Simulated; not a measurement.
# AlAs (F-43m): modes against uniaxial strain along [001]

Wanted: the shifts of the zone-centre modes of AlAs (F-43m) with strain.

Calculated with an electronic-structure code; DFT PBE, scalar-relativistic, plane waves, PAW; PAW set soft_1.

### 1. Starting point

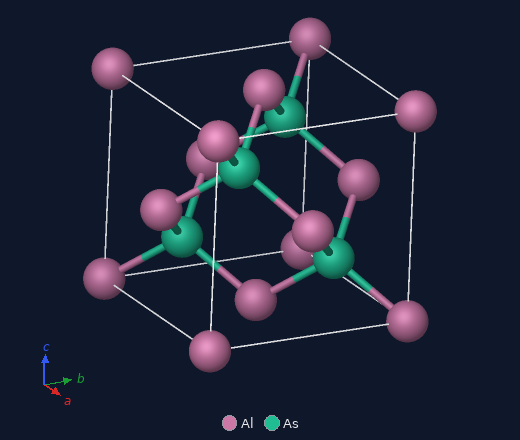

Start, viewed slightly off an axis; aluminium pink, arsenic teal. This picture shows the conventional cell, with its axes. Bonds to atoms that aren't drawn are left out. Some periodic images of atoms are drawn too.

### 2. Relaxation

Harmonic phonons are second derivatives at a point where the forces vanish, and they are wanted at zero stress, so atoms and cell are relaxed first.

The input, input.yaml:

```yaml
crystal:
  lattice:
    - [0.0, 2.8304, 2.8304]
    - [2.8304, 0.0, 2.8304]
    - [2.8304, 2.8304, 0.0]
  atoms:
    - { symbol: Al, position: [0.0, 0.0, 0.0] }
    - { symbol: As, position: [0.75, 0.75, 0.75] }
kpoints:
  mp_grid: { grid: [8, 8, 8] }
hamiltonian:
  xc: pbe
  pseudopotentials: { kind: paw, paw: { folder: soft_1 } }
scf:
  occupations: { method: gaussian, width: 0.02 }
output:
  forces: true
  stress: true
  eigenvalues: true
relax:
  adjacent_minimum: "off"
  f_tol: 0.005
  max_steps: 80
  cell: { stress_tol: 0.05 }
```

Command:

```console
> dft run input.yaml --threads 4 --pin off --max-ram 10240MiB --backend cpu --events-out ev --progress --plain --runs-dir out
```

Numbers of over 12 decimals in the logs are rounded to 6 here.

Log:

```text
Engine: dft, aarch64-unknown-linux-gnu
Pseudopotentials: kind: paw
Pseudopotential: Al, paw, valence charge 3, recommended cutoff 420 eV (normal), soft_1/Al.paw
Pseudopotential: As, paw, valence charge 15, recommended cutoff 420 eV (normal), soft_1/As.paw
Functional definition: PBE
  parameter kappa = 0.804
  parameter beta = 0.066725
  exchange = pbe_x(kappa = kappa, mu = beta*pi^2/3)
  correlation = pbe_c(beta = beta)
Crystal: 2 atoms, lattice volume = 45.350 Å³
Basis set: ecut = 420 eV, 893 PW (Γ), exchange–correlation on 54×54×54 points (8 copies of the dense FFT grid, shifted against one another)
Bands: 13, of which v1, the nominal top of the filled ones, is band 9 counted from 1 (8 counted from 0)
Symmetry: 24 space group operations
Space group: F-43m (ITA 216), of the structure as read, at distance tolerance 3.6e-5 Å
k-points: 29 of 512 (time reversal used)
Non-local potential: Al, projectors of the file, l = 0: 2, l = 1: 2, l = 2: 1
Non-local potential: As, projectors of the file, l = 0: 2, l = 1: 2, l = 2: 3, l = 3: 1
PAW form: soft (Blöchl's): semilocal exchange-correlation on the pseudo side does not see the compensation charge
PAW one-centre angular grid: Al, 110 points (default); XC on 64 Gauss nodes
PAW one-centre angular grid: As, 590 points (default); XC on 64 Gauss nodes
Initial density: superposition of atomic densities (chi_scale 0.1, normalization cell, long waves kept (reshape's long-wave potential 0.00 eV rms))
Initial wavefunctions: pseudopotential atomic-orbital guess
Functional: x = pbe(κ = 0.804, μ = 0.219515), c = pbe(β = 0.066725)
SCF iter   1: F=—  HF=-5394.738743 eV  |F-HF|=—  |Δ(HF+E_count)|=         —  Δρ=3.65e-2  dr2=6.77e-1  ethr=3.10e-3  ⟨swp⟩=5.9  Hψ=2308  notcnv=0
preconditioner: auto → none  [insulator: Δε(μ)=1.808 eV  Ē_g=10.102 eV  σ=0.020 eV  W_gap=1.00  n_scr=14 (ndim 8)  ℏωp=15.6 eV  f_vac=0.000  D(μ)=0.00/eV (n_scr^D=0)  ε∞_Penn≈3.4]
SCF iter   2: F=—  HF=-5394.621606 eV  |F-HF|=—  |Δ(HF+E_count)|=   1.17e-1  Δρ=1.68e-2  dr2=9.46e-2  ethr=3.10e-3  ⟨swp⟩=2.1  Hψ=734  notcnv=0
SCF iter   3: F=—  HF=-5394.612699 eV  |F-HF|=—  |Δ(HF+E_count)|=   8.91e-3  Δρ=4.25e-3  dr2=9.41e-3  ethr=5.26e-4  ⟨swp⟩=3.0  Hψ=754  notcnv=0
SCF iter   4: F=—  HF=-5394.609955 eV  |F-HF|=—  |Δ(HF+E_count)|=   2.74e-3  Δρ=8.24e-4  dr2=1.61e-4  ethr=5.23e-5  ⟨swp⟩=2.1  Hψ=757  notcnv=0
SCF iter   5: F=—  HF=-5394.610002 eV  |F-HF|=—  |Δ(HF+E_count)|=   4.76e-5  Δρ=2.01e-4  dr2=7.18e-6  ethr=8.94e-7  ⟨swp⟩=2.6  Hψ=490  notcnv=0
SCF iter   6: F=—  HF=-5394.610025 eV  |F-HF|=—  |Δ(HF+E_count)|=   2.31e-5  Δρ=2.37e-5  dr2=1.27e-7  ethr=3.99e-8  ⟨swp⟩=2.2  Hψ=472  notcnv=0
SCF iter   7: F=-5394.610025 eV  HF=-5394.610025 eV  |F-HF|=1.89e-10  |Δ(HF+E_count)|=   1.87e-7  Δρ=1.76e-6  dr2=1.63e-9  ethr=5.56e-10  ⟨swp⟩=5.1  Hψ=1791  notcnv=0
SCF 1 converged in 7 iterations: F = -5394.610025 eV  dr2 = 1.63e-9
  greatest PAW one-centre occupation: 0.999 electrons in one spin orbital (limit 2), on the As atom at site 1 (counted from 0), in its partial waves of l = 2
relax step   1: F+E_penalty+E_count = -5394.61002543 eV  Δ(F+E_penalty+E_count) = +0.000e0 eV  max|allowed force component| = 9.469e-17 eV/Å  Δτ_max = 0.0000 Å  P = +2.573 GPa  Ω = 45.350 Å³  (7 SCF iters, dr2 threshold 1.00e-7 eV, accepted)
Crystal: 2 atoms, lattice volume = 46.750 Å³
Basis set: ecut = 420 eV, 941 PW (Γ), exchange–correlation on 54×54×54 points (8 copies of the dense FFT grid, shifted against one another)
Initial density: handed on by an earlier stage of this run
Initial wavefunctions: those handed on with the density
iter 1 solved again at ethr=6.61e-6 eV; its pass at ethr=3.10e-3 eV (dr2=1.19e-3 eV) is discarded
SCF iter   1: F=—  HF=-5394.622534 eV  |F-HF|=—  |Δ(HF+E_count)|=         —  Δρ=1.29e-3  dr2=1.18e-3  ethr=6.61e-6  ⟨swp⟩=1.2  Hψ=2710  notcnv=0
preconditioner: auto → none  [insulator: Δε(μ)=1.487 eV  Ē_g=9.755 eV  σ=0.020 eV  W_gap=1.00  n_scr=14 (ndim 8)  ℏωp=15.4 eV  f_vac=0.010  D(μ)=0.00/eV (n_scr^D=0)  ε∞_Penn≈3.5]
SCF iter   2: F=—  HF=-5394.622310 eV  |F-HF|=—  |Δ(HF+E_count)|=   2.25e-4  Δρ=5.63e-4  dr2=1.68e-4  ethr=6.56e-6  ⟨swp⟩=2.2  Hψ=488  notcnv=0
SCF iter   3: F=—  HF=-5394.622317 eV  |F-HF|=—  |Δ(HF+E_count)|=   7.70e-6  Δρ=1.36e-4  dr2=1.64e-5  ethr=9.33e-7  ⟨swp⟩=2.8  Hψ=648  notcnv=0
SCF iter   4: F=—  HF=-5394.622313 eV  |F-HF|=—  |Δ(HF+E_count)|=   4.66e-6  Δρ=4.04e-5  dr2=4.95e-7  ethr=9.10e-8  ⟨swp⟩=2.0  Hψ=638  notcnv=0
SCF iter   5: F=-5394.622313 eV  HF=-5394.622313 eV  |F-HF|=1.35e-8  |Δ(HF+E_count)|=   5.55e-7  Δρ=5.97e-6  dr2=1.15e-8  ethr=1.11e-9  ⟨swp⟩=5.5  Hψ=1752  notcnv=0
SCF 2 converged in 5 iterations: F = -5394.622313 eV  dr2 = 1.15e-8
relax step   2: F+E_penalty+E_count = -5394.62231323 eV  Δ(F+E_penalty+E_count) = -1.229e-2 eV  max|allowed force component| = 2.364e-17 eV/Å  Δτ_max = 0.0000 Å  P = +0.337 GPa  Ω = 46.750 Å³  energy of the carried Pulay correction = -1.723e-4 eV  (5 SCF iters, dr2 threshold 2.00e-7 eV, accepted)
Crystal: 2 atoms, lattice volume = 46.968 Å³
iter 1 solved again at ethr=1.62e-7 eV; its pass at ethr=3.10e-3 eV (dr2=2.92e-5 eV) is discarded
SCF iter   1: F=—  HF=-5394.622521 eV  |F-HF|=—  |Δ(HF+E_count)|=         —  Δρ=1.93e-4  dr2=2.71e-5  ethr=1.62e-7  ⟨swp⟩=2.0  Hψ=2612  notcnv=0
preconditioner: auto → none  [insulator: Δε(μ)=1.502 eV  Ē_g=9.735 eV  σ=0.020 eV  W_gap=1.00  n_scr=14 (ndim 8)  ℏωp=15.3 eV  f_vac=0.007  D(μ)=0.00/eV (n_scr^D=0)  ε∞_Penn≈3.5]
SCF iter   2: F=—  HF=-5394.622529 eV  |F-HF|=—  |Δ(HF+E_count)|=   7.31e-6  Δρ=8.55e-5  dr2=3.92e-6  ethr=1.51e-7  ⟨swp⟩=2.4  Hψ=485  notcnv=0
SCF iter   3: F=—  HF=-5394.622529 eV  |F-HF|=—  |Δ(HF+E_count)|=  9.99e-10  Δρ=2.15e-5  dr2=4.13e-7  ethr=2.18e-8  ⟨swp⟩=3.0  Hψ=651  notcnv=0
SCF iter   4: F=-5394.622529 eV  HF=-5394.622529 eV  |F-HF|=1.13e-8  |Δ(HF+E_count)|=   9.33e-8  Δρ=6.25e-6  dr2=1.21e-8  ethr=1.11e-9  ⟨swp⟩=5.4  Hψ=1854  notcnv=0
SCF 3 converged in 4 iterations: F = -5394.622529 eV  dr2 = 1.21e-8
relax step   3: F+E_penalty+E_count = -5394.62252859 eV  Δ(F+E_penalty+E_count) = -2.154e-4 eV  max|allowed force component| = 1.702e-17 eV/Å  Δτ_max = 0.0000 Å  P = +0.019 GPa  Ω = 46.968 Å³  energy of the carried Pulay correction = -1.987e-4 eV  (4 SCF iters, dr2 threshold 2.00e-7 eV, accepted)
Basis set: ecut = 420 eV, 941 PW (Γ), exchange–correlation on 60×60×60 points (8 copies of the dense FFT grid, shifted against one another)
Initial wavefunctions: pseudopotential atomic-orbital guess (no wavefunctions were taken with the density)
iter 1 solved again at ethr=1.58e-7 eV; its pass at ethr=3.10e-3 eV (dr2=2.84e-5 eV) is discarded
SCF iter   1: F=—  HF=-5394.622765 eV  |F-HF|=—  |Δ(HF+E_count)|=         —  Δρ=2.95e-5  dr2=5.69e-8  ethr=1.58e-7  ⟨swp⟩=3.0  Hψ=3280  notcnv=0
preconditioner: auto → none  [insulator: Δε(μ)=1.504 eV  Ē_g=9.736 eV  σ=0.020 eV  W_gap=1.00  n_scr=14 (ndim 8)  ℏωp=15.3 eV  f_vac=0.006  D(μ)=0.00/eV (n_scr^D=0)  ε∞_Penn≈3.5]
SCF iter   2: F=—  HF=-5394.622758 eV  |F-HF|=—  |Δ(HF+E_count)|=   6.89e-6  Δρ=1.53e-5  dr2=1.71e-8  ethr=3.16e-10  ⟨swp⟩=2.0  Hψ=638  notcnv=0
SCF iter   3: F=—  HF=-5394.622759 eV  |F-HF|=—  |Δ(HF+E_count)|=   1.18e-6  Δρ=3.01e-6  dr2=7.97e-10  ethr=9.48e-11  ⟨swp⟩=2.0  Hψ=493  notcnv=0
SCF iter   4: F=—  HF=-5394.622759 eV  |F-HF|=—  |Δ(HF+E_count)|=   4.64e-8  Δρ=4.57e-7  dr2=6.76e-11  ethr=4.43e-12  ⟨swp⟩=2.0  Hψ=638  notcnv=0
SCF iter   5: F=-5394.622759 eV  HF=-5394.622759 eV  |F-HF|=1.82e-11  |Δ(HF+E_count)|=  5.15e-10  Δρ=1.12e-7  dr2=4.45e-12  ethr=1.00e-12  ⟨swp⟩=5.9  Hψ=1495  notcnv=0
SCF 4 converged in 5 iterations: F = -5394.622759 eV  dr2 = 4.45e-12
relax step   4: F+E_penalty+E_count = -5394.62275946 eV  Δ(F+E_penalty+E_count) = -2.309e-4 eV  max|allowed force component| = 1.944e-17 eV/Å  Δτ_max = 0.0000 Å  P = +0.026 GPa  Ω = 46.968 Å³  stress off target by 2.63e-2 GPa  SCF on the basis re-selected at this cell (its energy is not comparable with the rows above)  (5 SCF iters)
basis re-selected at this cell: Δ(F+E_penalty+E_count) = -2.309e-4 eV, ΔP = +0.008 GPa vs the last step (what re-selecting the basis moved, of the pressure what is left beyond the Pulay correction that the steps carried, after the strain that the cell walked since its last selection, with what the two solves' SCF thresholds leave and, on support functions, any second-order correction that the steps lacked; it is no measure of the basis error at this ecutwfc). The dense FFT grid was sized anew with the basis: this SCF ran on 30×30×30 points, the steps before it on 27×27×27, so part of this shift can come from that change (see relax.cell in the input reference). [rest of the remark cut]
SCF converged after 5 iterations
Free energy (F): -5394.622759 eV
Harris-Foulkes:  -5394.622759 eV  (|F-HF|=1.82e-11)
Internal energy: -5394.622759 eV  (E = F + TS)
E sigma→0 (E₀):  -5394.622759 eV
Fermi energy:    6.492907 eV
--- Per-component energies (eV) ---
  E_band       = -277.010729
  E_kinetic    = 119.970520
  E_local      = -2407.033423  (includes V_loc(G=0)·N_el)
  E_nonlocal   = -383.268800
  E_hartree    = 1305.981454
  E_xc         = -107.892819
  E_vxc        = -102.655823  (∫ρ·V_xc dr)
  E_paw        = -2482.970342  (= ΣΔE_a)
  E_vpaw       = -115.986200  (= ΣTr[D̂ρ^β])
  E_aug_tail   = -0.000006  (compensation charges beyond the density's cutoff)
  E_ewald      = -1439.409344
  E_smearing   = -0.000000  (= −TS)
  E_closure    = 0.000000  (closes the sum)
  Σ components = -5394.622759   (vs F -5394.622759, Δ=0.00e0)
--- Forces (eV/Å), atoms counted from 1 ---
  atom   1  Al    -0.00000000     0.00000000     0.00000000
  atom   2  As     0.00000000    -0.00000000     0.00000000
  max |Σ_I F_I| component: 3.98e-17 eV/Å
--- Stress (GPa, compression-positive) ---
        0.026310      -0.000000      -0.000000
       -0.000000       0.026310       0.000000
       -0.000000       0.000000       0.026310
  P = ⅓ Tr σ = 0.0263 GPa (0.263 kbar)
--- Band table (eV; the first three rows and the last of 29) ---
  k-point 0: bands = [... 5 lower, -5.9283, 5.7412, 5.7412, 5.7412, 7.5226, 9.9837, 9.9837, 9.9837]
  k-point 1: bands = [... 5 lower, -5.7827, 4.3193, 5.5866, 5.5866, 8.3256, 10.2558, 10.2558, 10.3358]
  k-point 2: bands = [... 5 lower, -5.3803, 2.4234, 5.2801, 5.2801, 8.2163, 10.5989, 10.5989, 11.9915]
  k-point 28: bands = [... 5 lower, -4.0507, 0.7578, 2.7043, 3.0433, 10.0573, 11.2086, 11.3266, 11.7675]
--- Relaxed structure (3 steps of the walk, 3 accepted, 1 SCFs on fresh bases) ---
  F+E_penalty+E_count = -5394.62275946 eV   max|allowed force component| = 1.944e-17 eV/Å   (the final SCF, on the basis selected at the relaxed cell)
  cell:  # Å, volume = 46.9683 Å³
    - [0, 2.863684, 2.863684]
    - [2.863684, 0, 2.863684]
    - [2.863684, 2.863684, 0]
  atoms:
    - { symbol: Al, position: [0, 0, 0] }
    - { symbol: As, position: [0.750000, 0.750000, 0.750000] }
```

Wall time 2.2 s (4 threads of Arm Neoverse V2, shared host); peak memory 0.34 GiB; 7.4 s of CPU time.

Step by step:

```tsv
step	energy less that of the first step (eV)	largest force component (eV/Å)	pressure (GPa)	volume (Å³)
1	0.0000	0.0000	2.57	45.35
2	-0.0123	0.0000	0.34	46.75
3	-0.0125	0.0000	0.02	46.97
4*	-0.0127	0.0000	0.03	46.97
```

Relaxation steps marked * repeat the geometry before them on a plane-wave basis chosen anew for their cell, so energy and pressure can jump there.

The run keeps the 24 symmetry operations that it works with, so distortions that break them were not tested.

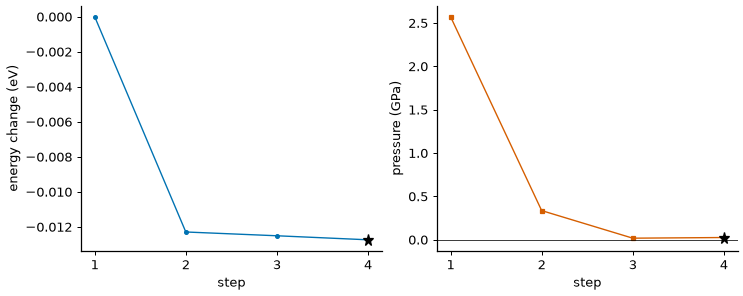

Energy and pressure along the relaxation. Stars mark steps on a basis chosen anew.

```tsv
conventional cell, symmetrised	before	after	change
a (Å)	5.661	5.727	+1.2 %
b (Å)	5.661	5.727	+1.2 %
c (Å)	5.661	5.727	+1.2 %
volume (Å³/atom)	22.67	23.48	+3.6 %
```

Final coordinates:

```xyz
2
Lattice="0.0000 2.8637 2.8637 2.8637 0.0000 2.8637 2.8637 2.8637 0.0000" Properties=species:S:1:pos:R:3 pbc="T T T"
Al    0.0000    0.0000    0.0000
As    4.2955    4.2955    4.2955
```

This step gave:

```yaml
pressure: 0.02631 GPa
gap_on_the_k_mesh: 1.503 eV
volume_per_atom: 23.48 Å³
```

In this step the volume went from 22.67 to 23.48 Å³/atom.

### 3. Tight relaxation

A first tight relaxation and response on 8×8×8 k points, not shown, drew a warning on the mesh, so the tight relaxation is repeated on 12×12×12 points.

input.yaml, the sections that differ from step 2:

```yaml
crystal:
  lattice:
    - [0.0, 2.8640192811, 2.8640192811]
    - [2.8640192811, 0.0, 2.8640192811]
    - [2.8640192811, 2.8640192811, 0.0]
  atoms:
    - { symbol: Al, position: [0.0, 0.0, 0.0] }
    - { symbol: As, position: [0.75, 0.75, 0.75] }
kpoints:
  mp_grid: { grid: [12, 12, 12] }
scf:
  occupations: { method: fixed }
relax:
  adjacent_minimum: "off"
  f_tol: 0.001
  max_steps: 60
  cell: { stress_tol: 0.01 }
# hamiltonian, output: as in step 2
```

Log:

```text
[...]
Crystal: 2 atoms, lattice volume = 46.985 Å³
Basis set: ecut = 420 eV, 941 PW (Γ), exchange–correlation on 60×60×60 points (8 copies of the dense FFT grid, shifted against one another)
Bands: 13, of which v1, the nominal top of the filled ones, is band 9 counted from 1 (8 counted from 0)
Symmetry: 24 space group operations
[...]
k-points: 72 of 1728 (time reversal used)
[...]
k-point 71: bands = [... 5 lower, -4.0550, 0.7545, 2.7011, 3.0400, 10.0528, 11.2024, 11.3213, 11.7629]
--- Relaxed structure (1 steps of the walk, 1 accepted, 1 SCFs on fresh bases) ---
[...]
cell:  # Å, volume = 46.9848 Å³
    - [0.0, 2.8640192811, 2.8640192811]
    - [2.8640192811, 0.0, 2.8640192811]
    - [2.8640192811, 2.8640192811, 0.0]
  atoms:
    - { symbol: Al, position: [0.0, 0.0, 0.0] }
    - { symbol: As, position: [0.750000, 0.750000, 0.750000] }
[key lines of the parts left out:]
SCF converged after 6 iterations
Free energy (F): -5394.624367 eV
Fermi energy:    5.736434 eV
P = ⅓ Tr σ = 0.0062 GPa (0.062 kbar)
```

It took 2.5 s on 4 threads; peak memory 0.38 GiB; 9.3 s of CPU time.

Little changed from the start: no atom moved by 0.005 Å and no cell edge by 0.1 %.

Numbers from this step:

| Property | Result |
| --- | --- |
| pressure | 0.006168 GPa |
| gap on the k-mesh | 1.505 eV |
| volume per atom | 23.49 Å³ |

The forces vanish by symmetry and the pressure is 0.006 GPa, within the tolerances set. The cell now holds 23.49 Å³/atom.

(Part 1 of 3 ends here.)

[Logs are printed without paths, hosts, clocks, repeated set-up lines and the standing remarks that a program may print on its own settings, such as how far it seeks lower states.]

[Hosts, paths, dates, database ids (printed as entryN), source tags and the programs' standing remarks are cut or masked in the printed files.]
